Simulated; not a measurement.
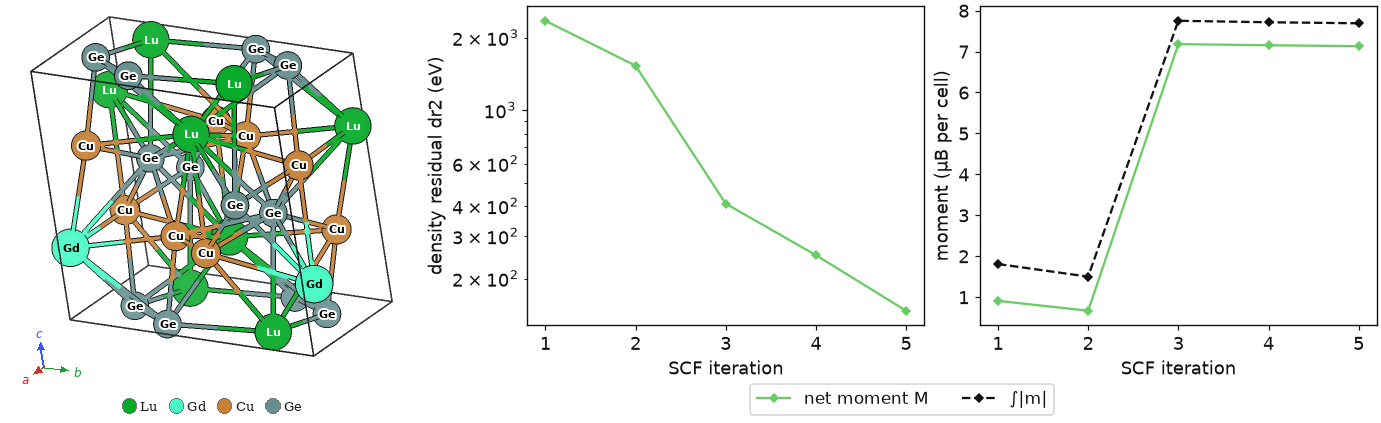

Beside the plot: the structure.

The plot shows the SCF iterations of a calculation: density residual dr2, magnetic moments. dr2 is the charge part; the magnetisation has a residual of its own.

The run: GdLu$_{5}$Cu$_{8}$Ge$_{8}$ (22 atoms in the cell), by DFT PBE, scalar-relativistic, plane waves, PAW; cutoff 420 eV, 4×4×4 k-mesh, Gaussian smearing of 0.05 eV, collinear spins.

### Did the calculation converge?

It was still iterating, at step 5, when the time limit ended it. The residual is still falling at the last step (down to 150).

### Read the residual at the first and at the last step drawn.

It starts near 2.4 × 10³ and ends near 150 eV.

### How do the moments develop?

The net moment goes from 0.9 to 7.1 μB per cell, though in an unconverged run this needn't be final.

Cost: the PBE cell relaxation behind this (22 atoms in its input) was stopped at its time limit after 76 s of wall time on 8 threads of Arm Neoverse V2, with a peak memory of 6.6 GiB. The host was shared, and the program was a development build.
